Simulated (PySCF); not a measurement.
# Po⁷²⁺, At⁷³⁺, Rn⁷⁴⁺: ionisation energies with spin-orbit coupling

Each state of these ions is computed at each level; their differences give the ionisation energy. How far do the methods differ?

The numbers are computed with PySCF 2.14.0 (two-component X2C-1e, generalised determinants), except any that are marked as measured or tabulated.

## Step 1: Starting point

- Elements: polonium (Z = 84), astatine (Z = 85), radon (Z = 86)
- Basis: one for each species, given in its step
- Hamiltonian: two-component X2C-1e, Gaussian nucleus, no Breit or QED terms; spin-orbit coupling, run by run: off; screened by Boettger's factors
- Core shells frozen in the correlated runs: 1s2 (for Po⁷²⁺)
- State 1: Po⁷²⁺: [Ne] 3s2
- State 2: At⁷³⁺: [Ne] 3s2
- State 3: Rn⁷⁴⁺: [Ne] 3s2
- Needed too, but not shown: Po⁷³⁺ [Ne] 3s1 (2S), At⁷⁴⁺ [Ne] 3s1 (2S), Rn⁷⁵⁺ [Ne] 3s1 (2S)
- Methods: GHF, GMP2

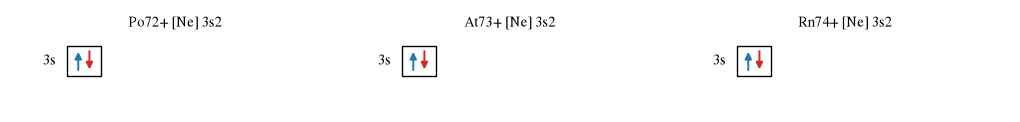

Occupation of the outer shells (arrows by Hund's rule).

A driver program built on PySCF's X2C-1e integrals ran all steps in one process from the settings above; there is no separate input file.

The integrals over 107 functions and the set-up took 0.52 s of CPU time.

## Step 2: Po⁷²⁺: the ladder of methods

Basis: an uncontracted even-tempered set (17 s from 27 bohr⁻², ratio 2.4; 14 p from 35 bohr⁻², ratio 2.4; 4 d from 110 bohr⁻², ratio 2.6; 4 f from 170 bohr⁻², ratio 2.6).

**GHF (spin-free)**

Log:

```text
cycle= 1 E= -15389.0659161399  delta_E= -1.54e+04  |FDS-SDF|= 0.0415
cycle= 2 E= -15389.0659739440  delta_E= -5.78e-05  |FDS-SDF|= 0.00163
cycle= 3 E= -15389.0659739935  delta_E= -4.94e-08  |FDS-SDF|= 1.31e-05
cycle= 4 E= -15389.0659739935  delta_E= 0  |FDS-SDF|= 1.82e-07
```

It used 2.9 s of CPU time after the integrals (shared host).

Occupied spinors (without spin-orbit coupling the j labels only name the start):

```
spinor shell  electrons  mean energy (eV)  weight of the nominal j  rms radius (bohr)
       1s1/2          2         -100404.6                    1.000             0.0175
       2s1/2          2          -23442.7                    1.000             0.0695
       2p1/2          2          -20984.5                    0.663             0.0643
       2p3/2          4          -20984.5                    0.831             0.0643
       3s1/2          2           -9561.3                    1.000              0.167
```

M_J = 0, ⟨J²⟩ = 0.000, ⟨L²⟩ = 0.000, ⟨S²⟩ = 0.000.

**GMP2 (spin-free)**

The driver printed no log here.

It used 2.1 s of CPU time after the integrals (shared host).

With 10 electrons correlated and 46 very high virtual spinors dropped, the MP2 correlation energy is -0.48854 hartree. Largest pairs: 2p1/2-2p3/2 -0.1055, 2p3/2-2p3/2 -0.1044, 3s1/2-3s1/2 -0.0879, 2p3/2-3s1/2 -0.0480, 2p3/2-2s1/2 -0.0467.

**GHF (screened spin-orbit)**

Log:

```text
cycle= 1 E= -15424.0418726645  delta_E= -1.54e+04  |FDS-SDF|= 0.825
cycle= 2 E= -15424.0530981093  delta_E= -0.0112  |FDS-SDF|= 0.0158
cycle= 3 E= -15424.0531038932  delta_E= -5.78e-06  |FDS-SDF|= 9.31e-05
cycle= 4 E= -15424.0531038935  delta_E= -2.55e-10  |FDS-SDF|= 2e-06
```

CPU time 2.9 s on a shared host, the integrals not counted.

Occupied spinors:

```
spinor shell  electrons  mean energy (eV)  weight of the nominal j  rms radius (bohr)
       1s1/2          2         -100371.6                    1.000             0.0175
       2s1/2          2          -23434.5                    1.000             0.0695
       2p1/2          2          -22824.6                    1.000             0.0586
       2p3/2          4          -20293.6                    1.000             0.0667
       3s1/2          2           -9559.9                    1.000              0.167
```

M_J = 0, ⟨J²⟩ = 0.000, ⟨L²⟩ = 0.062, ⟨S²⟩ = 0.062.

**GMP2 (screened spin-orbit)**

This step left no log, only its results.

It used 0.48 s of CPU time after the integrals (shared host).

With 10 electrons correlated and 46 very high virtual spinors dropped, the MP2 correlation energy is -0.51580 hartree. Largest pairs: 3s1/2-3s1/2 -0.1144, 2p1/2-2p3/2 -0.1079, 2p3/2-2p3/2 -0.1011, 2p3/2-3s1/2 -0.0508, 2p3/2-2s1/2 -0.0459.

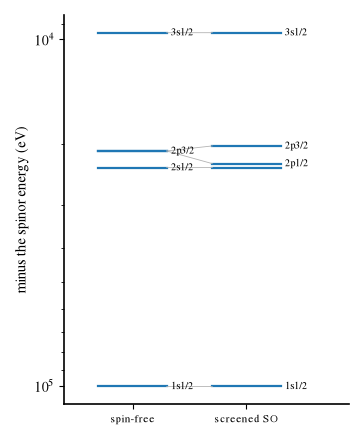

The highest 5 spinor levels of Po⁷²⁺ on a logarithmic scale, without and with spin-orbit coupling.

## Step 3: At⁷³⁺

Basis: an even-tempered Gaussian basis (17 s from 28 bohr⁻², ratio 2.4; 14 p from 36 bohr⁻², ratio 2.4; 4 d from 120 bohr⁻², ratio 2.6; 4 f from 170 bohr⁻², ratio 2.6).

**GHF (spin-free)**

Log:

```text
cycle= 1 E= -15810.0318091843  delta_E= -1.58e+04  |FDS-SDF|= 0.0442
cycle= 2 E= -15810.0318728544  delta_E= -6.37e-05  |FDS-SDF|= 0.00172
cycle= 3 E= -15810.0318729081  delta_E= -5.37e-08  |FDS-SDF|= 1.39e-05
cycle= 4 E= -15810.0318729081  delta_E= -9.09e-12  |FDS-SDF|= 1.89e-07
```

CPU time 3.5 s on a shared host, the integrals not counted.

Occupied spinors (without spin-orbit coupling the j labels only name the start):

```
spinor shell  electrons  mean energy (eV)  weight of the nominal j  rms radius (bohr)
       1s1/2          2         -103202.0                    1.000             0.0172
       2s1/2          2          -24144.8                    1.000             0.0683
       2p3/2          4          -21562.6                    0.835             0.0634
       2p1/2          2          -21562.6                    0.669             0.0634
       3s1/2          2           -9846.0                    1.000              0.164
```

M_J = 0, ⟨J²⟩ = 0.000, ⟨L²⟩ = 0.000, ⟨S²⟩ = 0.000.

**GMP2 (spin-free)**

The driver printed no log here.

CPU time 2 s on a shared host, the integrals not counted.

With 10 electrons correlated and 46 very high virtual spinors dropped, the MP2 correlation energy is -0.48859 hartree. Largest pairs: 2p1/2-2p3/2 -0.1059, 2p3/2-2p3/2 -0.1047, 3s1/2-3s1/2 -0.0861, 2p3/2-3s1/2 -0.0483, 2p3/2-2s1/2 -0.0470.

**GHF (screened spin-orbit)**

Log:

```text
cycle= 1 E= -15847.9263556289  delta_E= -1.58e+04  |FDS-SDF|= 0.864
cycle= 2 E= -15847.9383120830  delta_E= -0.012  |FDS-SDF|= 0.0164
cycle= 3 E= -15847.9383181071  delta_E= -6.02e-06  |FDS-SDF|= 9.76e-05
cycle= 4 E= -15847.9383181074  delta_E= -2.78e-10  |FDS-SDF|= 2.07e-06
```

It used 3.3 s of CPU time after the integrals (shared host).

Occupied spinors:

```
spinor shell  electrons  mean energy (eV)  weight of the nominal j  rms radius (bohr)
       1s1/2          2         -103166.5                    1.000             0.0172
       2s1/2          2          -24135.9                    1.000             0.0684
       2p1/2          2          -23513.5                    1.000             0.0576
       2p3/2          4          -20835.5                    1.000             0.0658
       3s1/2          2           -9844.5                    1.000              0.164
```

M_J = 0, ⟨J²⟩ = 0.000, ⟨L²⟩ = 0.065, ⟨S²⟩ = 0.065.

**GMP2 (screened spin-orbit)**

No log was kept for this step.

CPU time 0.45 s on a shared host, the integrals not counted.

With 10 electrons correlated and 46 very high virtual spinors dropped, the MP2 correlation energy is -0.51696 hartree. Largest pairs: 3s1/2-3s1/2 -0.1136, 2p1/2-2p3/2 -0.1083, 2p3/2-2p3/2 -0.1013, 2p3/2-3s1/2 -0.0512, 2p3/2-2s1/2 -0.0461.

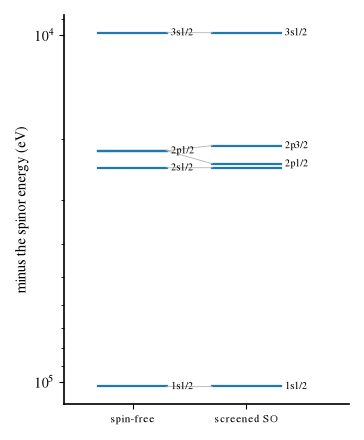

The highest 5 spinor levels of At⁷³⁺ on a logarithmic scale, without and with spin-orbit coupling.

## Step 4: Rn⁷⁴⁺, method by method

Basis: an uncontracted even-tempered set (17 s from 28 bohr⁻², ratio 2.4; 14 p from 37 bohr⁻², ratio 2.4; 4 d from 120 bohr⁻², ratio 2.6; 4 f from 180 bohr⁻², ratio 2.6).

**GHF (spin-free)**

Log:

```text
cycle= 1 E= -16238.4198577510  delta_E= -1.62e+04  |FDS-SDF|= 0.047
cycle= 2 E= -16238.4199278142  delta_E= -7.01e-05  |FDS-SDF|= 0.00182
cycle= 3 E= -16238.4199278725  delta_E= -5.83e-08  |FDS-SDF|= 1.47e-05
cycle= 4 E= -16238.4199278725  delta_E= 7.28e-12  |FDS-SDF|= 1.96e-07
```

CPU time 2.9 s on a shared host, the integrals not counted.

Occupied spinors (without spin-orbit coupling the j labels only name the start):

```
spinor shell  electrons  mean energy (eV)  weight of the nominal j  rms radius (bohr)
       1s1/2          2         -106050.9                    1.000             0.0169
       2s1/2          2          -24861.3                    1.000             0.0672
       2p1/2          2          -22149.5                    0.679             0.0625
       2p3/2          4          -22149.5                    0.839             0.0625
       3s1/2          2          -10136.3                    1.000              0.161
```

M_J = 0, ⟨J²⟩ = 0.000, ⟨L²⟩ = 0.000, ⟨S²⟩ = 0.000.

**GMP2 (spin-free)**

No log was kept for this step.

CPU time 2.2 s on a shared host, the integrals not counted.

With 10 electrons correlated and 44 very high virtual spinors dropped, the MP2 correlation energy is -0.48995 hartree. Largest pairs: 2p1/2-2p3/2 -0.1063, 2p3/2-2p3/2 -0.1050, 3s1/2-3s1/2 -0.0856, 2p3/2-3s1/2 -0.0487, 2p3/2-2s1/2 -0.0473.

**GHF (screened spin-orbit)**

Log:

```text
cycle= 1 E= -16279.4490335626  delta_E= -1.63e+04  |FDS-SDF|= 0.904
cycle= 2 E= -16279.4617648354  delta_E= -0.0127  |FDS-SDF|= 0.017
cycle= 3 E= -16279.4617711102  delta_E= -6.27e-06  |FDS-SDF|= 0.000102
cycle= 4 E= -16279.4617711105  delta_E= -2.8e-10  |FDS-SDF|= 2.14e-06
```

CPU time 4 s on a shared host, the integrals not counted.

Occupied spinors:

```
spinor shell  electrons  mean energy (eV)  weight of the nominal j  rms radius (bohr)
       1s1/2          2         -106012.7                    1.000             0.0169
       2s1/2          2          -24851.8                    1.000             0.0672
       2p1/2          2          -24217.1                    1.000             0.0566
       2p3/2          4          -21384.8                    1.000             0.0649
       3s1/2          2          -10134.6                    1.000              0.161
```

M_J = 0, ⟨J²⟩ = 0.000, ⟨L²⟩ = 0.069, ⟨S²⟩ = 0.069.

**GMP2 (screened spin-orbit)**

No log was kept for this step.

It used 0.96 s of CPU time after the integrals (shared host).

With 10 electrons correlated and 44 very high virtual spinors dropped, the MP2 correlation energy is -0.51947 hartree. Largest pairs: 3s1/2-3s1/2 -0.1142, 2p1/2-2p3/2 -0.1086, 2p3/2-2p3/2 -0.1016, 2p3/2-3s1/2 -0.0517, 2p3/2-2s1/2 -0.0463.

## Step 5: Differences of total energies

Ionisation energy: Po⁷²⁺ [Ne] 3s2 → Po⁷³⁺ [Ne] 3s1 [3s1/2^1, M_J = 1/2].

```
                    method  value (eV)  less the reference (eV)
           GHF (spin-free)      9561.0                    +11.0
          GMP2 (spin-free)      9564.2                    +14.2
 GHF (screened spin-orbit)      9559.6                     +9.6
GMP2 (screened spin-orbit)      9563.5                    +13.5
```

Reference: 9550 ± 70 eV (theoretical estimate listed by NIST; NIST Atomic Spectra Database, ionization energies). For this ion Breit and QED terms and the two-electron picture change, all absent here, are large against electron correlation. The spin-free rows have the spin-orbit operator switched off.

Ionisation energy: At⁷³⁺ [Ne] 3s2 → At⁷⁴⁺ [Ne] 3s1 [3s1/2^1, M_J = 1/2].

```
                    method  value (eV)  less the reference (eV)
           GHF (spin-free)      9845.7                    +15.7
          GMP2 (spin-free)      9848.9                    +18.9
 GHF (screened spin-orbit)      9844.2                    +14.2
GMP2 (screened spin-orbit)      9848.1                    +18.1
```

Reference: 9830 ± 90 eV (theoretical estimate listed by NIST; NIST Atomic Spectra Database, ionization energies). For this ion Breit and QED terms and the two-electron picture change, all absent here, are large against electron correlation. The spin-free rows have the spin-orbit operator switched off.

Ionisation energy: Rn⁷⁴⁺ [Ne] 3s2 → Rn⁷⁵⁺ [Ne] 3s1 [3s1/2^1, M_J = 1/2].

```
                    method  value (eV)  less the reference (eV)
           GHF (spin-free)     10136.0                    +16.0
          GMP2 (spin-free)     10139.2                    +19.2
 GHF (screened spin-orbit)     10134.3                    +14.3
GMP2 (screened spin-orbit)     10138.3                    +18.3
```

Reference: 10120 ± 90 eV (theoretical estimate listed by NIST; NIST Atomic Spectra Database, ionization energies). For this ion Breit and QED terms and the two-electron picture change, all absent here, are large against electron correlation. The spin-free rows have the spin-orbit operator switched off.

The differences also use runs on Po⁷³⁺ [Ne] 3s1 (2S), At⁷⁴⁺ [Ne] 3s1 (2S), Rn⁷⁵⁺ [Ne] 3s1 (2S), which are not shown here.

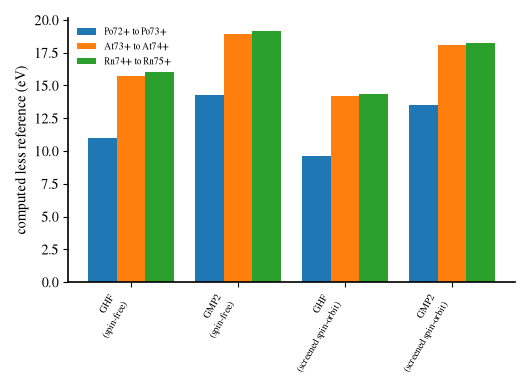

Computed less reference values by method, where the reference is not like for like or is itself uncertain.

## Step 6: What came out

```
                quantity                                                                                 value
ionisation energy, Po⁷²⁺     GHF (spin-free) 9561.0, GMP2 (screened spin-orbit) 9563.5 eV; reference 9550 ± 70
ionisation energy, At⁷³⁺     GHF (spin-free) 9845.7, GMP2 (screened spin-orbit) 9848.1 eV; reference 9830 ± 90
ionisation energy, Rn⁷⁴⁺  GHF (spin-free) 10136.0, GMP2 (screened spin-orbit) 10138.3 eV; reference 10120 ± 90
```

**Reading.** For the first difference the methods span 4.660 eV, from GHF (screened spin-orbit) (9559.6) to GMP2 (spin-free) (9564.2). The reference is uncertain or not like for like (spin-orbit coupling or other relativistic terms), so no ranking of close methods is drawn. Spin-orbit coupling moves the first difference by -0.725 eV at GMP2. All values hold for this basis alone; no basis-set limit was taken.
